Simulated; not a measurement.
# K3MoF6: one candidate structure

Where does K3MoF6 go from the start given, structure listed in a database for this formula (Fm-3m, No. 225)?

Method: DFT PBE, scalar-relativistic, plane waves, PAW.

## Step 1: Starting point

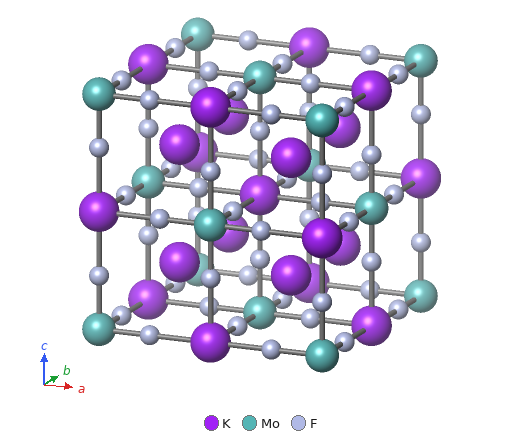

The starting structure, seen slightly off an axis (potassium purple, molybdenum teal, fluorine light blue). Atoms on the faces are drawn again on the opposite ones. The cell drawn here is the conventional one.

As a file:

```
K Mo F
1.0
     0.00000    4.49648    4.49648
     4.49648    0.00000    4.49648
     4.49648    4.49648    0.00000
K Mo F
3 1 6
Cartesian
  4.4965 4.4965 4.4965
  6.7447 6.7447 6.7447
  2.2482 2.2482 2.2482
  0.0000 0.0000 0.0000
  4.4965 6.9472 4.4965
  4.4965 4.4965 2.0457
  4.4965 4.4965 6.9472
  2.0457 4.4965 4.4965
  4.4965 2.0457 4.4965
  6.9472 4.4965 4.4965
```

## Step 2: A first look at the start

File input.yaml:

```yaml
crystal:
  lattice:
    - [0.0, 4.4964783124, 4.4964783124]
    - [4.4964783124, 0.0, 4.4964783124]
    - [4.4964783124, 4.4964783124, 0.0]
  atoms:
    - { symbol: K, position: [0.5, 0.5, 0.5] }
    - { symbol: K, position: [0.75, 0.75, 0.75] }
    - { symbol: K, position: [0.25, 0.25, 0.25] }
    - { symbol: Mo, position: [0.0, 0.0, 0.0], spin: 1.0 }
    - { symbol: F, position: [0.77252022, 0.22747978, 0.77252022] }
    - { symbol: F, position: [0.22747978, 0.22747978, 0.77252022] }
    - { symbol: F, position: [0.77252022, 0.77252022, 0.22747978] }
    - { symbol: F, position: [0.77252022, 0.22747978, 0.22747978] }
    - { symbol: F, position: [0.22747978, 0.77252022, 0.22747978] }
    - { symbol: F, position: [0.22747978, 0.77252022, 0.77252022] }
basis:
  ecutwfc: 420
kpoints:
  mp_grid: { grid: [4, 4, 4] }
hamiltonian:
  xc: pbe
scf:
  occupations: { method: gaussian, width: 0.1 }
  lower_state_search: "off"
output:
  forces: true
  stress: true
  eigenvalues: true
  populations: true
magnetization:
  spin_polarized: true
```

On the command line:

```sh
$ dft run input.yaml --threads 1 --pin off --max-ram 2560MiB --backend cpu --events-out ev --progress --plain --runs-dir out
```

What it wrote, cut to the lines that bear on the results:

```text
[...]
SCF converged after 12 iterations
Magnetization: 3.0000 μB (43.0000 up, 40.0000 down)
Absolute magnetization: 3.0900 μB (∫|ρ↑−ρ↓|, with the PAW one-centre terms)
Spin contamination: 0.0062 ħ² per cell (⟨S²⟩ above its minimum at these occupations)
[...]
Free energy (F): -14428.809711 eV
[...]
E sigma→0 (E₀):  -14428.809711 eV
Fermi energy:    6.799027 eV
[...]
--- Forces (eV/Å), atoms counted from 1 ---
  atom   1  K      0.00000000     0.00000000    -0.00000000
  atom   2  K     -0.00000000    -0.00000000     0.00000000
  atom   3  K      0.00000000     0.00000000    -0.00000000
  atom   4  Mo    -0.00000000     0.00000000    -0.00000000
  atom   5  F      0.00000000    -0.05425163     0.00000000
  atom   6  F      0.00000000     0.00000000     0.05425163
  atom   7  F      0.00000000    -0.00000000    -0.05425163
  atom   8  F      0.05425163     0.00000000    -0.00000000
[...]
--- Stress (GPa, compression-positive) ---
        1.946112       0.000000      -0.000000
        0.000000       1.946112       0.000000
        0.000000       0.000000       1.946112
  P = ⅓ Tr σ = 1.9461 GPa (19.461 kbar)
--- Band table (eV; the first three rows and the last of 16) ---
[...]
--- Löwdin populations: 10 sites ---
  site symbol       q [e]    m [muB]
     0      K      8.1456    -0.0004
     1      K      8.1485     0.0102
     2      K      8.1485     0.0102
     3     Mo     12.5973     2.6418
     4      F      7.6052     0.0460
     5      F      7.6052     0.0460
     6      F      7.6052     0.0460
     7      F      7.6052     0.0460
     8      F      7.6052     0.0460
     9      F      7.6052     0.0460
  spilling = 0.003964 (of n_electrons = 83.000000)
```

It took 15 s on 1 thread of Arm Neoverse V2, shared host; peak memory 0.49 GiB.

Site by site:

```tsv
atom	moment in the atom's sphere (μB)	Löwdin electrons
K1	0.00	8.15
K2	0.00	8.15
K3	0.00	8.15
Mo4	1.65	12.60
F5	0.04	7.61
F6	0.04	7.61
F7	0.04	7.61
F8	0.04	7.61
F9	0.04	7.61
F10	0.04	7.61
```

The Löwdin counts miss 0.33 of the 83 electrons, which the atomic orbitals do not span, so they are no charges.

From the probe: pressure 1.9 GPa, largest force 0.05 eV/Å, gap on this mesh 1.52 eV. The gap decides the next run's mesh: 6×6×6 points and a smearing of 0.02 eV.

## Step 3: Full relaxation

input.yaml: that of step 2 with these lines changed.

```diff
@@ -9,3 +9,3 @@
     - { symbol: K, position: [0.25, 0.25, 0.25] }
-    - { symbol: Mo, position: [0.0, 0.0, 0.0], spin: 1.0 }
+    - { symbol: Mo, position: [0.0, 0.0, 0.0], spin: 1.82 }
     - { symbol: F, position: [0.77252022, 0.22747978, 0.77252022] }
@@ -19,3 +19,3 @@
 kpoints:
-  mp_grid: { grid: [4, 4, 4] }
+  mp_grid: { grid: [6, 6, 6] }
 hamiltonian:
@@ -23,4 +23,3 @@
 scf:
-  occupations: { method: gaussian, width: 0.1 }
-  lower_state_search: "off"
+  occupations: { method: gaussian, width: 0.02 }
 output:
@@ -32 +31,6 @@
   spin_polarized: true
+relax:
+  adjacent_minimum: "off"
+  f_tol: 0.01
+  max_steps: 80
+  cell: { stress_tol: 0.05 }
```

On the command line:

```sh
$ dft run input.yaml --threads 1 --pin off --max-ram 2560MiB --backend cpu --events-out ev --progress --plain --runs-dir out
```

What it wrote:

```text
Warning: RAYON_NUM_THREADS=1 ignored (pool sized by the plan → 1); use --threads N
Engine: dft, aarch64-unknown-linux-gnu
Pseudopotentials: kind: paw
Pseudopotential: K, paw, valence charge 9, recommended cutoff 420 eV (normal), K.paw
Pseudopotential: Mo, paw, valence charge 14, recommended cutoff 420 eV (normal), Mo.paw
Pseudopotential: F, paw, valence charge 7, recommended cutoff 420 eV (normal), F.paw
Functional definition: PBE
  parameter kappa = 0.804
  parameter beta = 0.06672455060314922
  exchange = pbe_x(kappa = kappa, mu = beta*pi^2/3)
  correlation = pbe_c(beta = beta)
Crystal: 10 atoms, lattice volume = 181.822 Å³
Basis set: ecut = 420 eV, 3527 PW (Γ), exchange–correlation on 90×90×90 points (8 copies of the dense FFT grid, shifted against one another)
Bands: 53, of which v1, the nominal top of the filled ones, is band 42 counted from 1 (41 counted from 0)
Symmetry: 48 space group operations
Space group: Fm-3m (ITA 225), of the structure as read, at distance tolerance 5.7e-5 Å
Magnetic group: BNS 225.116 (UNI 1618), of the structure as read, at distance tolerance 5.7e-5 Å
k-points: 16 of 216
Non-local potential: K, projectors of the file, l = 0: 3, l = 1: 2, l = 2: 2
Non-local potential: Mo, projectors of the file, l = 0: 3, l = 1: 2, l = 2: 2, l = 3: 1
Non-local potential: F, projectors of the file, l = 0: 2, l = 1: 2, l = 2: 1
PAW form: soft (Blöchl's): semilocal exchange-correlation on the pseudo side does not see the compensation charge
PAW one-centre angular grid: K, 110 points (default); XC on 64 Gauss nodes
PAW one-centre angular grid: Mo, 590 points (default); XC on 64 Gauss nodes
PAW one-centre angular grid: F, 110 points (default); XC on 64 Gauss nodes
Initial density: superposition of atomic densities (chi_scale 0.1, normalization cell, long waves kept (reshape's long-wave potential 0.04 eV rms))
Starting moments: Σ|m| = 1.82 μB on 1 of 10 sites
Initial wavefunctions: pseudopotential atomic-orbital guess
Functional: x = pbe(κ = 0.804, μ = 0.2195149727645171), c = pbe(β = 0.06672455060314922)
SCF iter   1: F=—  HF=-14437.223691 eV  |F-HF|=—  |Δ(HF+E_count)|=         —  Δρ=6.71e-2 (↑6.66e-2 ↓6.71e-2)  dr2=2.98e1  dr2_m=4.43e-1  M=2.752 μB ∫|m|=2.795 μB  β_m=0.30  ethr=3.10e-3  ⟨swp⟩=11.5  Hψ=8044  notcnv=0  defer=6
Mixer restart at iter 1: flushing history
preconditioner: auto → Kerker (q_TF=auto, 2.394 Å⁻¹)  [metal: Δε(μ)=0.012 eV  Ē_g=11.557 eV  σ=0.020 eV  W_gap=0.32  n_scr=50 (ndim 8)  ℏωp=20.8 eV  f_vac=0.010  D(μ)=9.68/eV (n_scr^D=88)]
spin=Collinear: Kerker preconditioning applied to the charge; magnetization (m = ρ↑ − ρ↓) channel mixes plain (no charge-response kernel on spin).
SCF iter   2: F=—  HF=-14431.604321 eV  |F-HF|=—  |Δ(HF+E_count)|=    5.62e0  Δρ=3.19e-2 (↑3.19e-2 ↓2.98e-2)  dr2=9.00e0  dr2_m=3.34e-1  M=2.886 μB ∫|m|=2.924 μB  β_m=0.42  ethr=3.10e-3  ⟨swp⟩=3.1  Hψ=3416  notcnv=0  defer=167
SCF iter   3: F=—  HF=-14429.803320 eV  |F-HF|=—  |Δ(HF+E_count)|=    1.80e0  Δρ=1.60e-2 (↑1.60e-2 ↓1.38e-2)  dr2=2.81e0  dr2_m=1.10e-1  M=3.000 μB ∫|m|=3.042 μB  β_m=0.67  ethr=3.10e-3  ⟨swp⟩=3.7  Hψ=3417  notcnv=0  defer=194
SCF iter   4: F=—  HF=-14428.865800 eV  |F-HF|=—  |Δ(HF+E_count)|=   9.38e-1  Δρ=5.85e-3 (↑5.85e-3 ↓4.93e-3)  dr2=3.62e-1  dr2_m=6.21e-3  M=3.000 μB ∫|m|=3.079 μB  β_m=0.84  ethr=3.10e-3  ⟨swp⟩=4.8  Hψ=3387  notcnv=0  defer=205
SCF iter   5: F=—  HF=-14428.796853 eV  |F-HF|=—  |Δ(HF+E_count)|=   6.89e-2  Δρ=1.85e-3 (↑1.85e-3 ↓1.54e-3)  dr2=3.66e-2  dr2_m=7.15e-4  M=3.000 μB ∫|m|=3.077 μB  β_m=0.84  ethr=4.36e-4  ⟨swp⟩=4.1  Hψ=2799  notcnv=0  defer=206
SCF iter   6: F=—  HF=-14428.805208 eV  |F-HF|=—  |Δ(HF+E_count)|=         —  Δρ=7.75e-4 (↑7.42e-4 ↓7.75e-4)  dr2=5.37e-3  dr2_m=2.64e-5  M=3.000 μB ∫|m|=3.081 μB  β_m=0.84  ethr=4.41e-5  ⟨swp⟩=3.6  Hψ=3352  notcnv=0  defer=203
Mixer restart at iter 6: flushing history
SCF iter   7: F=—  HF=-14428.807665 eV  |F-HF|=—  |Δ(HF+E_count)|=   2.46e-3  Δρ=4.84e-4 (↑4.84e-4 ↓4.62e-4)  dr2=1.88e-3  dr2_m=3.73e-6  M=3.000 μB ∫|m|=3.082 μB  β_m=0.92  ethr=6.47e-6  ⟨swp⟩=2.2  Hψ=2500  notcnv=0  defer=203
SCF iter   8: F=—  HF=-14428.808292 eV  |F-HF|=—  |Δ(HF+E_count)|=   6.26e-4  Δρ=3.13e-4 (↑3.04e-4 ↓3.13e-4)  dr2=9.47e-4  dr2_m=4.25e-7  M=3.000 μB ∫|m|=3.082 μB  β_m=0.96  ethr=2.27e-6  ⟨swp⟩=2.0  Hψ=2483  notcnv=0  defer=203
SCF iter   9: F=—  HF=-14428.808455 eV  |F-HF|=—  |Δ(HF+E_count)|=   1.63e-4  Δρ=1.10e-4 (↑9.74e-5 ↓1.10e-4)  dr2=2.00e-4  dr2_m=3.18e-7  M=3.000 μB ∫|m|=3.082 μB  β_m=0.98  ethr=1.14e-6  ⟨swp⟩=2.0  Hψ=2468  notcnv=0  defer=203
SCF iter  10: F=—  HF=-14428.808415 eV  |F-HF|=—  |Δ(HF+E_count)|=   4.03e-5  Δρ=3.70e-5 (↑3.45e-5 ↓3.70e-5)  dr2=1.82e-5  dr2_m=6.89e-8  M=3.000 μB ∫|m|=3.082 μB  β_m=0.99  ethr=2.41e-7  ⟨swp⟩=2.0  Hψ=2281  notcnv=0  defer=203
SCF iter  11: F=—  HF=-14428.808815 eV  |F-HF|=—  |Δ(HF+E_count)|=   4.01e-4  Δρ=1.14e-5 (↑1.07e-5 ↓1.14e-5)  dr2=2.17e-6  dr2_m=1.17e-8  M=3.000 μB ∫|m|=3.082 μB  β_m=1.00  ethr=2.20e-8  ⟨swp⟩=2.0  Hψ=2288  notcnv=0  defer=203
SCF iter  12: F=—  HF=-14428.808815 eV  |F-HF|=—  |Δ(HF+E_count)|=   2.55e-7  Δρ=4.28e-6 (↑4.28e-6 ↓4.18e-6)  dr2=3.66e-7  dr2_m=8.93e-10  M=3.000 μB ∫|m|=3.082 μB  β_m=1.00  ethr=2.61e-9  ⟨swp⟩=2.0  Hψ=2357  notcnv=0  defer=203
iter 13 did not close the SCF: its close was put off until two iterations running show no level that it waits for move by more than its bar (scf_convergence_deferred on its scf_iter line)
SCF iter  13: F=-14428.808815 eV  HF=-14428.808815 eV  |F-HF|=2.29e-8  |Δ(HF+E_count)|=   1.09e-7  Δρ=1.54e-6 (↑1.54e-6 ↓1.47e-6)  dr2=4.39e-8  dr2_m=1.23e-10  M=3.000 μB ∫|m|=3.082 μB  β_m=1.00  ethr=1.20e-10  ⟨swp⟩=11.2  Hψ=9191  notcnv=0
iter 14 did not close the SCF: its close was put off until two iterations running show no level that it waits for move by more than its bar (scf_convergence_deferred on its scf_iter line)
SCF iter  14: F=-14428.808815 eV  HF=-14428.808815 eV  |F-HF|=2.81e-9  |Δ(HF+E_count)|=   1.26e-8  Δρ=6.45e-7 (↑6.45e-7 ↓5.43e-7)  dr2=3.18e-9  dr2_m=2.27e-11  M=3.000 μB ∫|m|=3.082 μB  β_m=1.00  ethr=5.29e-11  ⟨swp⟩=1.5  Hψ=4917  notcnv=0
SCF iter  15: F=-14428.808815 eV  HF=-14428.808815 eV  |F-HF|=4.64e-10  |Δ(HF+E_count)|=   3.16e-9  Δρ=1.83e-7 (↑1.79e-7 ↓1.83e-7)  dr2=2.38e-10  dr2_m=1.28e-12  M=3.000 μB ∫|m|=3.082 μB  ethr=3.84e-12  ⟨swp⟩=1.0  Hψ=4762  notcnv=0
SCF 1 converged in 15 iterations: F = -14428.808815 eV  dr2 = 2.38e-10
relax step   1: F+E_penalty+E_count = -14428.80881530 eV  Δ(F+E_penalty+E_count) = +0.000e0 eV  max|allowed force component| = 5.418e-2 eV/Å  Δτ_max = 0.0000 Å  P = +1.944 GPa  Ω = 181.822 Å³  (15 SCF iters, dr2 threshold 1.00e-7 eV, accepted)
[... from here on, the SCF cycles and remarks between the steps are left out ...]
relax step   2: F+E_penalty+E_count = -14428.83221662 eV  Δ(F+E_penalty+E_count) = -2.340e-2 eV  max|allowed force component| = 5.129e-2 eV/Å  Δτ_max = 0.0162 Å  P = +0.119 GPa  Ω = 189.229 Å³  energy of the carried Pulay correction = -1.785e-2 eV  (7 SCF iters, dr2 threshold 1.00e-6 eV, accepted)
relax step   3: F+E_penalty+E_count = -14428.83250107 eV  Δ(F+E_penalty+E_count) = -2.844e-4 eV  max|allowed force component| = 8.123e-3 eV/Å  Δτ_max = 0.0029 Å  P = -0.019 GPa  Ω = 189.273 Å³  energy of the carried Pulay correction = -1.795e-2 eV  (6 SCF iters, dr2 threshold 1.64e-7 eV, accepted)
relax step   4: F+E_penalty+E_count = -14428.85616630 eV  Δ(F+E_penalty+E_count) = -2.367e-2 eV  max|allowed force component| = 7.334e-3 eV/Å  Δτ_max = 0.0000 Å  P = +0.235 GPa  Ω = 189.273 Å³  stress off target by 2.35e-1 GPa  SCF on the basis re-selected at this cell (its energy is not comparable with the rows above)  (8 SCF iters)
relax step   5: F+E_penalty+E_count = -14428.85456693 eV  Δ(F+E_penalty+E_count) = +1.599e-3 eV  max|allowed force component| = 2.277e-4 eV/Å  Δτ_max = 0.0027 Å  P = +0.044 GPa  Ω = 190.339 Å³  energy of the carried Pulay correction = -2.586e-3 eV  (6 SCF iters, dr2 threshold 1.38e-7 eV, accepted)
relax step   6: F+E_penalty+E_count = -14428.85755449 eV  Δ(F+E_penalty+E_count) = -2.988e-3 eV  max|allowed force component| = 1.205e-4 eV/Å  Δτ_max = 0.0000 Å  P = +0.057 GPa  Ω = 190.339 Å³  stress off target by 5.65e-2 GPa  SCF on the basis re-selected at this cell (its energy is not comparable with the rows above)  (6 SCF iters)
relax step   7: F+E_penalty+E_count = -14428.85691285 eV  Δ(F+E_penalty+E_count) = +6.416e-4 eV  max|allowed force component| = 3.875e-5 eV/Å  Δτ_max = 0.0007 Å  P = +0.002 GPa  Ω = 190.634 Å³  energy of the carried Pulay correction = -6.957e-4 eV  (6 SCF iters, dr2 threshold 7.98e-9 eV, accepted)
relax step   8: F+E_penalty+E_count = -14428.85750584 eV  Δ(F+E_penalty+E_count) = -5.930e-4 eV  max|allowed force component| = 1.406e-5 eV/Å  Δτ_max = 0.0000 Å  P = +0.004 GPa  Ω = 190.634 Å³  stress off target by 4.02e-3 GPa  SCF on the basis re-selected at this cell (its energy is not comparable with the rows above)  (5 SCF iters)
basis re-selected at this cell: Δ(F+E_penalty+E_count) = -5.930e-4 eV, ΔP = +0.002 GPa vs the last step (what re-selecting the basis moved, of the pressure what is left beyond the Pulay correction that the steps carried, after the strain that the cell walked since its last selection, with what the two solves' SCF thresholds leave and, on support functions, any second-order correction that the steps lacked; it is no measure of the basis error at this ecutwfc). This SCF's stress stands 4.02e-3 GPa from its target on what of the cell is left free (relax.cell.stress_tol is 5.00e-2 GPa) and its largest allowed force component is 1.41e-5 eV/Å (relax.f_tol is 1.00e-2 eV/Å): within both
SCF converged after 5 iterations
Magnetization: 3.0000 μB (43.0000 up, 40.0000 down)
Absolute magnetization: 3.0944 μB (∫|ρ↑−ρ↓|, with the PAW one-centre terms)
Spin contamination: 0.0064 ħ² per cell (⟨S²⟩ above its minimum at these occupations)
Per-site moments (μB) at R_I (Å): [(2.866327810099013e-5, 1.0340319021043483), (0.0009126961652820191, 1.3355569122111242), (0.0009126961652820092, 1.3355569122111242), (1.6801456377676156, 0.8502551191683315), (0.04166956106957154, 0.8502551191683315), (0.04166956106957133, 0.8502551191683319), (0.041669561069571356, 0.8502551191683319), (0.04166956106957134, 0.8502551191683319), (0.04166956106957138, 0.8502551191683319), (0.041669561069571336, 0.8502551191683315)]
Free energy (F): -14428.857506 eV
Harris-Foulkes:  -14428.857506 eV  (|F-HF|=2.91e-11)
Internal energy: -14428.857506 eV  (E = F + TS)
E sigma→0 (E₀):  -14428.857506 eV
Fermi energy:    6.285924 eV
--- Per-component energies (eV) ---
  E_band       = -802.714358
  E_kinetic    = 2441.522530
  E_local      = -7555.038529  (includes V_loc(G=0)·N_el)
  E_nonlocal   = 623.730167
  E_hartree    = 2825.743926
  E_xc         = -1068.459664
  E_vxc        = -1337.725664  (∫ρ·V_xc dr)
  E_paw        = -6750.080553  (= ΣΔE_a)
  E_vpaw       = -626.703278  (= ΣTr[D̂ρ^β])
  E_aug_tail   = 0.012530  (compensation charges beyond the density's cutoff)
  E_ewald      = -4946.287913
  E_smearing   = -0.000000  (= −TS)
  E_closure    = -0.000000  (closes the sum)
  Σ components = -14428.857506   (vs F -14428.857506, Δ=0.00e0)
--- Forces (eV/Å), atoms counted from 1 ---
  atom   1  K      0.00000000     0.00000000     0.00000000
  atom   2  K     -0.00000000    -0.00000000    -0.00000000
  atom   3  K      0.00000000     0.00000000     0.00000000
  atom   4  Mo     0.00000000    -0.00000000     0.00000000
  atom   5  F      0.00000000     0.00001406     0.00000000
  atom   6  F     -0.00000000    -0.00000000    -0.00001406
  atom   7  F      0.00000000     0.00000000     0.00001406
  atom   8  F     -0.00001406    -0.00000000     0.00000000
  atom   9  F     -0.00000000    -0.00001406    -0.00000000
  atom  10  F      0.00001406     0.00000000     0.00000000
  max |Σ_I F_I| component: 7.95e-19 eV/Å
--- Stress (GPa, compression-positive) ---
        0.004017       0.000000      -0.000000
       -0.000000       0.004017      -0.000000
       -0.000000      -0.000000       0.004017
  P = ⅓ Tr σ = 0.0040 GPa (0.040 kbar)
--- Band table (eV; the first three rows and the last of 32) ---
  k-point 0 ↑: bands = ["-56.4917", "-30.7540", "-30.7540", "-30.7540", "-25.7988", "-25.7921", "-24.1227", "-18.5300", "-18.3899", "-18.3899", "-18.2033", "-18.2033", "-18.2033", "-9.2891", "-9.2891", "-9.2891", "-9.2519", "-9.2519", "-9.2519", "-7.6846", "-7.6846", "-7.6846", "-1.3094", "-1.3094", "-1.2380", "-0.8537", "-0.8537", "-0.8537", "-0.1450", "-0.1450", "-0.1450", "0.4542", "0.4542", "0.4542", "0.5672", "0.5672", "0.5672", "0.8686", "0.8686", "0.8686", "5.4305", "5.4305", "5.4305", "7.0143", "8.6938", "8.6938", "10.4206", "10.4206", "10.7017", "10.7017", "10.7017", "11.4952", "11.4952"]
[... 3 lines left out ...]
--- Relaxed structure (5 steps of the walk, 5 accepted, 3 SCFs on fresh bases) ---
  F+E_penalty+E_count = -14428.85750584 eV   max|allowed force component| = 1.406e-5 eV/Å   (the final SCF, on the basis selected at the relaxed cell)
  cell:  # Å, volume = 190.6335 Å³
    - [3.5349157876214466e-34, 4.567968536418618, 4.567968536418618]
    - [4.567968536418618, 4.6495255402170965e-34, 4.567968536418618]
    - [4.567968536418618, 4.567968536418618, 2.2292252643918215e-35]
  atoms:
    - { symbol: K, position: [0.5, 0.5, 0.5] }
    - { symbol: K, position: [0.75, 0.75, 0.75] }
    - { symbol: K, position: [0.25, 0.25, 0.25] }
    - { symbol: Mo, position: [-7.71592057363179e-20, -3.857960286815855e-20, 4.8224503585198774e-20] }
    - { symbol: F, position: [0.7743828011419261, 0.22561719885807385, 0.7743828011419263] }
    - { symbol: F, position: [0.22561719885807388, 0.22561719885807388, 0.7743828011419261] }
    - { symbol: F, position: [0.7743828011419261, 0.7743828011419261, 0.22561719885807385] }
    - { symbol: F, position: [0.7743828011419261, 0.22561719885807385, 0.22561719885807385] }
    - { symbol: F, position: [0.22561719885807385, 0.7743828011419261, 0.22561719885807385] }
    - { symbol: F, position: [0.22561719885807385, 0.7743828011419261, 0.7743828011419263] }
--- Löwdin populations: 10 sites ---
  site symbol       q [e]    m [muB]
     0      K      8.1468    -0.0003
     1      K      8.1471     0.0099
     2      K      8.1471     0.0099
     3     Mo     12.5815     2.6520
     4      F      7.6084     0.0444
     5      F      7.6084     0.0444
     6      F      7.6084     0.0444
     7      F      7.6084     0.0444
     8      F      7.6084     0.0444
     9      F      7.6084     0.0444
  spilling = 0.003942 (of n_electrons = 83.000000)
```

Run time: 3.1 min. Hardware: 1 thread of Arm Neoverse V2, shared host; peak memory 0.61 GiB.

Relaxation path:

```csv
step,energy from step 1 (eV/cell),largest force component (eV/Å),pressure (GPa),volume (Å³)
1,0.0000,0.0542,1.94,181.82
2,-0.0234,0.0513,0.12,189.23
3,-0.0237,0.0081,-0.02,189.27
4,-0.0474,0.0073,0.24,189.27
5,-0.0458,0.0002,0.04,190.34
6,-0.0487,0.0001,0.06,190.34
7,-0.0481,0.0000,0.00,190.63
8,-0.0487,0.0000,0.00,190.63
```

Step 1 is the start. Steps 4, 6, 8 each repeat the geometry before them on a plane-wave basis chosen anew, so the energy can jump there without any move.

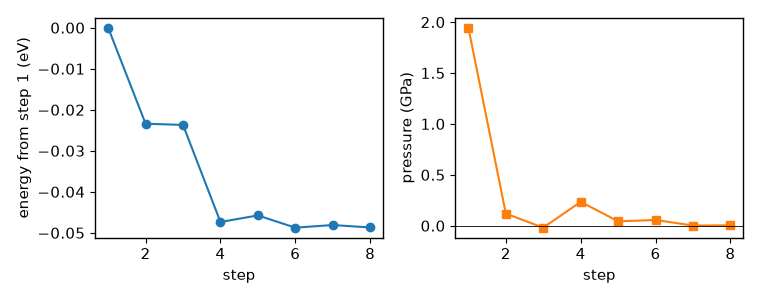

Energy and pressure along the relaxation.

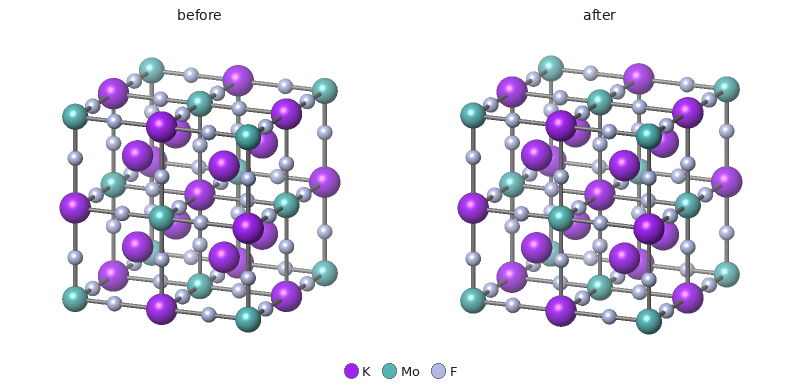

Before and after, at one scale.

Lengths and angles in the start's conventional setting:

|  | before | after | change |
| --- | --- | --- | --- |
| a (Å) | 8.993 | 9.136 | +1.6 % |
| b (Å) | 8.993 | 9.136 | +1.6 % |
| c (Å) | 8.993 | 9.136 | +1.6 % |
| volume (Å³/atom) | 18.18 | 19.06 | +4.8 % |
| shortest distance (Å) | 2.046 | 2.061 | +0.8 % |
| space group (0.01 Å) | Fm-3m | Fm-3m | same |

Forces and stress were held to the start's 48 operations: a distortion of lower symmetry was not tested.

Per atom:

```tsv
atom	moment in the atom's sphere (μB)	Löwdin electrons
K1	0.00	8.15
K2	0.00	8.15
K3	0.00	8.15
Mo4	1.68	12.58
F5	0.04	7.61
F6	0.04	7.61
F7	0.04	7.61
F8	0.04	7.61
F9	0.04	7.61
F10	0.04	7.61
```

The Löwdin counts miss 0.33 of the 83 electrons, which the atomic orbitals do not span, so they are no charges.

(Continued in part 2 of 2.)
